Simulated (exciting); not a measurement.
# Core excitons at the N K edge of C3N4

Wanted: the near-edge spectrum and the bound core excitons at the N K edge of C3N4.

Program: exciting sodium. Level of theory: X-ray absorption, core-level Bethe-Salpeter equation, exchange and statically screened direct term, Tamm-Dancoff, all-electron LAPW+lo LDA. Results are calculated unless marked as measured.

### Step 1. Set-up

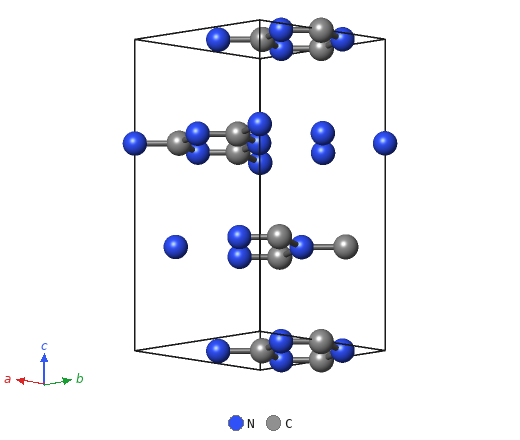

The cell as given, from a free direction (nitrogen blue, carbon grey). This picture shows the conventional cell, with its axes. Bonds to atoms that aren't drawn are left out. Some periodic images of atoms are drawn too.

Coordinates:

```
N C
1.0
     2.39222    1.38115    3.56889
    -2.39222    1.38115    3.56889
     0.00000   -2.76229    3.56889
N C
4 3
Direct
  0.17011 0.65970 0.17011
  0.66561 0.66561 0.66561
  0.17011 0.17011 0.65970
  0.65970 0.17011 0.17011
  0.01933 0.49007 0.49007
  0.49007 0.01933 0.49007
  0.49007 0.49007 0.01933
```

Differences between curves are given as r.m.s. difference over r.m.s. height.

### Step 2. Ground state

The species files are the program's own, with muffin-tin radii set in the input.

Input file input.xml:

```
<input>
  <title>C3N4</title>
  <structure speciespath="." autormt="false" epslat="1.0e-5">
    <crystal>
      <basevect>4.5206347971 2.6099897170 6.7442307379</basevect>
      <basevect>-4.5206347971 2.6099897170 6.7442307379</basevect>
      <basevect>0.0000000000 -5.2199794341 6.7442307379</basevect>
    </crystal>
    <species speciesfile="N.xml" rmt="1.216">
      <atom coord="0.1701150000 0.6597020000 0.1701150000"/>
      <atom coord="0.6656050000 0.6656050000 0.6656050000"/>
      <atom coord="0.1701150000 0.1701150000 0.6597020000"/>
      <atom coord="0.6597020000 0.1701150000 0.1701150000"/>
    </species>
    <species speciesfile="C.xml" rmt="1.216">
      <atom coord="0.0193280000 0.4900670000 0.4900670000"/>
      <atom coord="0.4900670000 0.0193280000 0.4900670000"/>
      <atom coord="0.4900670000 0.4900670000 0.0193280000"/>
    </species>
  </structure>
  <groundstate do="fromscratch" xctype="LDA_PW" ngridk="4 4 4" rgkmax="6.5" gmaxvr="14" nempty="8" swidth="0.001" maxscl="100" epsengy="1e-5"/>
</input>
```

The run is started by

```sh
OMP_NUM_THREADS=1 mpirun -n 2 exciting
```

Numbers of over 12 decimals in the logs are rounded to 6 here.

Output:

```text
EXCITING SODIUM started
********************************************************************************
* Ground-state run starting from atomic densities                              *
********************************************************************************
+ Starting initialization                                                      +
[... lattice and species ...]
 Spin treatment                             :    spin-unpolarised
 Number of Bravais lattice symmetries       :      12
[...]
valence-band maximum at    1      0.0000  0.0000  0.0000
     conduction-band minimum at    1      0.0000  0.0000  0.0000
+ Self-consistent loop stopped                                                 +
 STATE.OUT is written
********************************************************************************
* Groundstate module stopped                                                   *
********************************************************************************
 Total time spent (seconds)                 :       465.32
| EXCITING SODIUM stopped                                                      =
[key lines of the parts left out:]
Total energy                               :      -330.92328938
Fermi energy                               :         0.17239512
```

The job ended after 7.8 min (2 MPI ranks of Arm Neoverse V1, shared host).

The mesh shows a gap of 1.29 eV. Core levels (Dirac, from the valence top):

| atom | level | energy (eV) |
| --- | --- | --- |
| N | 1s1/2 | -373.1 |
| C | 1s1/2 | -265.4 |

### Step 3. A richer basis for the empty states

Each species file gets more local orbitals, built from u and its energy derivative at 0.15 Ha and u at 0.9 Ha.

input.xml is that of step 2.

Input file SPECIES.xml, added lines:

```
<lo l="L">  <!-- L = 0, 1, 2 -->
  <wf matchingOrder="0" trialEnergy="0.1500" searchE="false"/>
  <wf matchingOrder="1" trialEnergy="0.1500" searchE="false"/>
  <wf matchingOrder="0" trialEnergy="0.9000" searchE="false"/>
</lo>
```

The run is started by

```sh
OMP_NUM_THREADS=1 mpirun -n 2 exciting
```

Output:

```text
EXCITING SODIUM started
********************************************************************************
* Ground-state run starting from atomic densities                              *
********************************************************************************
+ Starting initialization                                                      +
[... lattice and species ...]
 Spin treatment                             :    spin-unpolarised
 Number of Bravais lattice symmetries       :      12
[...]
valence-band maximum at    1      0.0000  0.0000  0.0000
     conduction-band minimum at    1      0.0000  0.0000  0.0000
+ Self-consistent loop stopped                                                 +
 STATE.OUT is written
********************************************************************************
* Groundstate module stopped                                                   *
********************************************************************************
 Total time spent (seconds)                 :       508.53
| EXCITING SODIUM stopped                                                      =
[key lines of the parts left out:]
Total energy                               :      -330.92418479
Fermi energy                               :         0.17250256
```

Elapsed: 8.5 min, on 2 MPI ranks.

Against the first ground state the total energy moves by -3 meV an atom and the gap by 0.00 eV.

### Step 4. Screening, kernels and BSE for N atom 2

The absorber has 3 C at 1.46 Å (trigonal planar, site symmetry 3m).

Edit input.xml of step 3 so:

```diff
@@ -20,3 +20,20 @@
   </structure>
-  <groundstate do="fromscratch" xctype="LDA_PW" ngridk="4 4 4" rgkmax="6.5" gmaxvr="14" nempty="8" swidth="0.001" maxscl="100" epsengy="1e-5"/>
+  <groundstate do="skip" xctype="LDA_PW" ngridk="4 4 4" rgkmax="6.5" gmaxvr="14" nempty="8" swidth="0.001" maxscl="100" epsengy="1e-5"/>
+  <xs xstype="BSE" ngridk="3 3 3" ngridq="3 3 3" vkloff="0.097 0.273 0.493" rgkmax="6.5" nempty="30" gqmax="3" lmaxapwwf="5" lmaxemat="2" broad="0.01654" tevout="true">
+    <energywindow intv="13.400 15.017" points="439"/>
+    <screening screentype="full" nempty="51"/>
+    <BSE xas="true" xasspecies="1" xasatom="2" xasedge="K" bsetype="singlet" nstlxas="1 26"/>
+    <qpointset>
+      <qpoint>0 0 0</qpoint>
+    </qpointset>
+    <plan>
+      <doonly task="xsgeneigvec"/>
+      <doonly task="writepmatxs"/>
+      <doonly task="scrgeneigvec"/>
+      <doonly task="scrwritepmat"/>
+      <doonly task="screen"/>
+      <doonly task="scrcoulint"/>
+      <doonly task="exccoulint"/>
+    </plan>
+  </xs>
 </input>
```

Input file input.xml for the last start (plan only):

```
  <plan>
    <doonly task="bse"/>
  </plan>
```

The run is started by

```sh
OMP_NUM_THREADS=1 mpirun -n 2 exciting
OMP_NUM_THREADS=2 exciting
```

Output:

```text
| EXCITING SODIUM started for task xsgeneigvec ( 301)                          =
One-shot GS runs for BSE calculations
One-shot GS runs for k+qmt/2 grids
Info(xsgeneigvec): Generating eigenvectors for Q-point      1
Info(xsgeneigvec): Generation of eigenvectors finished
| EXCITING SODIUM started for task writepmatxs ( 320)                          =
Info(writepmatxs): Momentum matrix elements finished
| EXCITING SODIUM started for task scrgeneigvec ( 401)                         =
One-shot GS runs for BSE calculations
One-shot GS runs for k+qmt/2 grids
[...]
Info(setup_bse_block): Setting up RR part of hamiltonian
Info(setup_bse_block): Singlet spin state
Info(bse): Diagonalizing RR Hamiltonian (TDA)
Info(bse): Invoking Lapack routine ZHEEVR
      1404 eigen solutions found in the interval:
         i1=       1 i2=    1404
Info(bse): Writing excition energies and oscillator strengths to text file.
Info(makespectrum_dist): Making spectrum using formula for coupling with time reversed AR basis.
Info(makespectrum_dist): Using formalism for vanishing momentum transfer.
Info(writederived): Writing quantities derived from the macroscopic dielectric function.
Info(bselauncher): Spectrum finished for iqmt=  1
Info(bselauncher): All done for BSE type singlet
```

It took 16 min on 2 MPI ranks.

Wall time by task: xsgeneigvec 52 s, writepmatxs 7 s, scrgeneigvec 53 s, scrwritepmat 7.1 s, screen 3.9 min, scrcoulint 4.5 min, exccoulint 5.1 min, bse 3.7 s.

The N K spectrum of N atom 2 (energy from the Kohn–Sham onset, core level to the lowest empty state found on the meshes used, 376.64 eV; the ground-state mesh sets it, and the shifted mesh has its lowest transition 0.14 eV above it; Im ε scaled to the maximum of the singlet run; cut below the end of the band set):

| E (eV) | isotropic | ε ⊥ c | ε ∥ c |
| --- | --- | --- | --- |
| -4.0 | 0.03 | 0.02 | 0.04 |
| -3.0 | 0.04 | 0.03 | 0.08 |
| -2.0 | 0.10 | 0.04 | 0.21 |
| -1.0 | 0.45 | 0.06 | 1.25 |
| 0.0 | 0.38 | 0.10 | 0.94 |
| 1.0 | 0.30 | 0.24 | 0.42 |
| 2.0 | 0.77 | 1.04 | 0.21 |
| 3.0 | 1.56 | 2.26 | 0.18 |
| 4.0 | 0.55 | 0.65 | 0.37 |
| 5.0 | 0.46 | 0.60 | 0.17 |
| 6.0 | 0.44 | 0.59 | 0.14 |
| 7.0 | 0.34 | 0.44 | 0.14 |
| 8.0 | 0.36 | 0.43 | 0.22 |
| 9.0 | 0.43 | 0.52 | 0.23 |
| 10.0 | 0.35 | 0.47 | 0.12 |
| 11.0 | 0.22 | 0.30 | 0.07 |
| 12.0 | 0.15 | 0.18 | 0.08 |
| 13.0 | 0.16 | 0.18 | 0.12 |
| 14.0 | 0.19 | 0.22 | 0.13 |
| 15.0 | 0.18 | 0.20 | 0.14 |
| 16.0 | 0.11 | 0.11 | 0.11 |
| 17.0 | 0.16 | 0.17 | 0.14 |

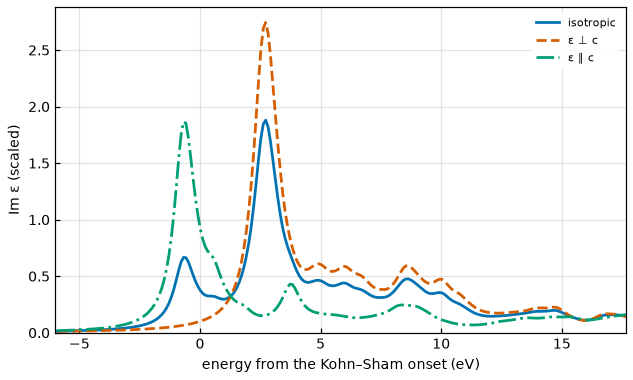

The N K edge of N atom 2.

Maxima (height): -0.7 eV (0.67), 2.7 eV (1.88), 5.9 eV (0.44) and 8.6 eV (0.48).

The Hamiltonian has 1404 rows. The lowest groups of eigenvalues and the brightest ones, on the scale above (the program counts from the shifted mesh's onset, 0.14 eV higher). Core spinors bring spin-forbidden partners, so dark means forbidden by spin or by symmetry, and the shifted mesh splits states that symmetry would keep together:

| energy (eV) | states within 10 meV | relative strength |
| --- | --- | --- |
| -1.051 | 2 | dark |
| -1.017 | 2 | 0.012 |
| -0.777 | 1 | dark |
| -0.715 | 1 | 0.82 |
| -0.687 | 2 | 0.0058 |
| -0.554 | 2 | 0.0041 |
| -0.511 | 1 | 0.33 |
| 2.498 | 1 | 0.73 |
| 2.604 | 1 | 0.76 |
| 2.735 | 1 | 1.00 |
| 2.820 | 1 | 0.77 |
| 3.083 | 1 | 0.33 |

### Step 5. Screening, kernels and BSE for N atom 1

The absorber has 2 C at 1.33 Å (bent, 116°, site symmetry m). The screening of the first site is kept.

Edit input.xml of step 4 so:

```diff
@@ -22,5 +22,5 @@
   <xs xstype="BSE" ngridk="3 3 3" ngridq="3 3 3" vkloff="0.097 0.273 0.493" rgkmax="6.5" nempty="30" gqmax="3" lmaxapwwf="5" lmaxemat="2" broad="0.01654" tevout="true">
-    <energywindow intv="13.400 15.017" points="439"/>
+    <energywindow intv="13.315 14.932" points="439"/>
     <screening screentype="full" nempty="51"/>
-    <BSE xas="true" xasspecies="1" xasatom="2" xasedge="K" bsetype="singlet" nstlxas="1 26"/>
+    <BSE xas="true" xasspecies="1" xasatom="1" xasedge="K" bsetype="singlet" nstlxas="1 26"/>
     <qpointset>
@@ -29,7 +29,3 @@
     <plan>
-      <doonly task="xsgeneigvec"/>
       <doonly task="writepmatxs"/>
-      <doonly task="scrgeneigvec"/>
-      <doonly task="scrwritepmat"/>
-      <doonly task="screen"/>
       <doonly task="scrcoulint"/>
```

Input file input.xml for the last start (plan only):

```
  <plan>
    <doonly task="bse"/>
  </plan>
```

Output:

```text
| EXCITING SODIUM started for task writepmatxs ( 320)                          =
Info(writepmatxs): Momentum matrix elements finished
| EXCITING SODIUM started for task scrcoulint ( 440)                           =
Info(scrcoulintlauncher): Setting up screened Coulomb interaction matrix W.
Info(scrcoulintlauncher): Using momentum transfer vectors from list :   1 to  1
Info(scrcoulintlauncher): Calculating screened Coulomb interaction matrix W
Info(scrcoulintlauncher): Momentum transfer list index: iqmt=  1
[...]
Info(setup_bse_block): Setting up RR part of hamiltonian
Info(setup_bse_block): Singlet spin state
Info(bse): Diagonalizing RR Hamiltonian (TDA)
Info(bse): Invoking Lapack routine ZHEEVR
      1404 eigen solutions found in the interval:
         i1=       1 i2=    1404
Info(bse): Writing excition energies and oscillator strengths to text file.
Info(makespectrum_dist): Making spectrum using formula for coupling with time reversed AR basis.
Info(makespectrum_dist): Using formalism for vanishing momentum transfer.
Info(writederived): Writing quantities derived from the macroscopic dielectric function.
Info(bselauncher): Spectrum finished for iqmt=  1
Info(bselauncher): All done for BSE type singlet
```

Elapsed: 9.8 min, on 2 MPI ranks.

Wall time by task: writepmatxs 7.5 s, scrcoulint 4.5 min, exccoulint 5.1 min, bse 3.2 s.

The N K spectrum of N atom 1 (energy from the Kohn–Sham onset, core level to the lowest empty state found on the meshes used, 374.33 eV; the ground-state mesh sets it, and the shifted mesh has its lowest transition 0.14 eV above it; Im ε scaled to the maximum of the singlet run; cut below the end of the band set):

| E (eV) | isotropic | ε ⊥ c | ε ∥ c |
| --- | --- | --- | --- |
| -6.0 | 0.02 | 0.01 | 0.05 |
| -5.0 | 0.03 | 0.01 | 0.08 |
| -4.0 | 0.07 | 0.01 | 0.20 |
| -3.0 | 0.28 | 0.01 | 0.82 |
| -2.0 | 0.75 | 0.01 | 2.22 |
| -1.0 | 0.14 | 0.02 | 0.39 |
| 0.0 | 0.10 | 0.02 | 0.24 |
| 1.0 | 0.13 | 0.03 | 0.33 |
| 2.0 | 0.18 | 0.08 | 0.40 |
| 3.0 | 0.39 | 0.16 | 0.84 |
| 4.0 | 0.28 | 0.33 | 0.19 |
| 5.0 | 0.36 | 0.46 | 0.14 |
| 6.0 | 0.49 | 0.66 | 0.14 |
| 7.0 | 0.67 | 0.94 | 0.13 |
| 8.0 | 0.60 | 0.83 | 0.14 |
| 9.0 | 0.34 | 0.44 | 0.13 |
| 10.0 | 0.34 | 0.46 | 0.11 |
| 11.0 | 0.31 | 0.43 | 0.08 |
| 12.0 | 0.24 | 0.31 | 0.10 |
| 13.0 | 0.22 | 0.28 | 0.11 |
| 14.0 | 0.24 | 0.31 | 0.11 |
| 15.0 | 0.29 | 0.37 | 0.12 |
| 16.0 | 0.36 | 0.45 | 0.17 |
| 17.0 | 0.21 | 0.24 | 0.15 |

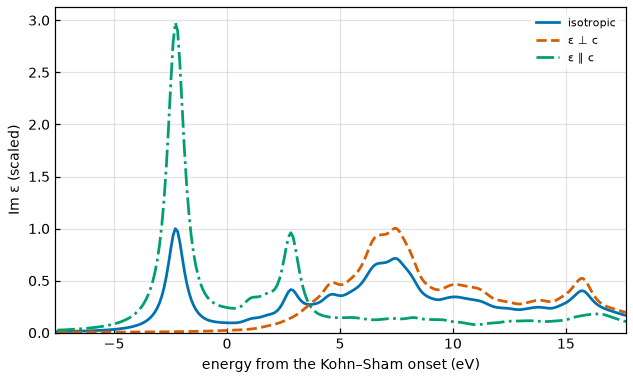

The N K edge of N atom 1.

Maxima (height): -2.3 eV (1.00), 2.8 eV (0.41), 4.6 eV (0.37), 7.4 eV (0.72), 10.0 eV (0.34) and 15.8 eV (0.40).

The Hamiltonian has 1404 rows. The lowest groups of eigenvalues and the brightest ones, on the scale above (the program counts from the shifted mesh's onset, 0.14 eV higher). Core spinors bring spin-forbidden partners, so dark means forbidden by spin or by symmetry, and the shifted mesh splits states that symmetry would keep together:

| energy (eV) | states within 10 meV | relative strength |
| --- | --- | --- |
| -2.394 | 1 | dark |
| -2.265 | 1 | 1.00 |
| -1.374 | 2 | dark |
| -0.583 | 2 | 0.0081 |
| -0.473 | 2 | 4.7e-4 |
| -0.394 | 2 | dark |
| 2.805 | 1 | 0.15 |
| 2.854 | 1 | 0.15 |
| 6.437 | 2 | 0.065 |
| 7.364 | 1 | 0.075 |
| 7.496 | 2 | 0.074 |
| 7.985 | 1 | 0.072 |

### Step 6. Independent particles

Edit input.xml of step 5 so:

```diff
@@ -24,3 +24,3 @@
     <screening screentype="full" nempty="51"/>
-    <BSE xas="true" xasspecies="1" xasatom="1" xasedge="K" bsetype="singlet" nstlxas="1 26"/>
+    <BSE xas="true" xasspecies="1" xasatom="1" xasedge="K" bsetype="IP" nstlxas="1 26"/>
     <qpointset>
@@ -29,5 +29,3 @@
     <plan>
-      <doonly task="writepmatxs"/>
-      <doonly task="scrcoulint"/>
-      <doonly task="exccoulint"/>
+      <doonly task="bse"/>
     </plan>
```

The run is started by

```sh
OMP_NUM_THREADS=2 exciting
```

Output:

```text
| EXCITING SODIUM started for task bse ( 445)                                  =
Info(bselauncher): Init time:    0.427531
Info(bselauncher): Setting up and diagonalizing BSE Hamiltonian.
Info(bselauncher): Using momentum transfer vectors from list :   1 to  1
Info(bselauncher): Distributing qmt-points over   1 processes.
Info(bselauncher): BSE type: IP
Info(bselauncher): Momentum transfer list index: iqmt=  1
Info(bselauncher): Momentum transfer: vqmtl=   0.000   0.000   0.000
Info(bse): Inspecting occupations...
Info(setranges_modxs): Number of non-reduced k-points:       27
[...]
highest unoccupied state:  42
  Opening gap with a scissor of:      0.000/H      0.000/eV
Info(select_transitions): Number of participating transitions:    1404
Info(bse): Selecting transitions...
Info(bse):bsegap (eV):   374.470463
Info(bse): IP requested, nothing much to do
Info(bse): Writing excition energies and oscillator strengths to text file.
Info(makespectrum_dist): Making spectrum using formula for coupling with time reversed AR basis.
Info(makespectrum_dist): Using formalism for vanishing momentum transfer.
Info(writederived): Writing quantities derived from the macroscopic dielectric function.
Info(bselauncher): Spectrum finished for iqmt=  1
Info(bselauncher): All done for BSE type IP
```

Elapsed: 1.5 s, on 2 threads.

Maxima (height): 0.7 eV (0.40), 5.4 eV (0.53), 10.3 eV (0.52), 12.1 eV (0.50) and 14.5 eV (0.44); 2 lower ones aren't listed. The spectrum differs from the singlet run by 71 % r.m.s. The highest maximum lies at 5.4 eV (0.53), against -2.3 eV (1.00).

[end of part 1 of 2]

[Banner, clock and machine lines of the logs are left out without a mark of their own.]

[Logs are printed without paths, hosts, clocks, repeated set-up lines and the standing remarks that a program may print on its own settings, such as how far it seeks lower states.]

[Hosts, paths, dates, database ids (printed as entryN), source tags and the programs' standing remarks are cut or masked in the printed files.]
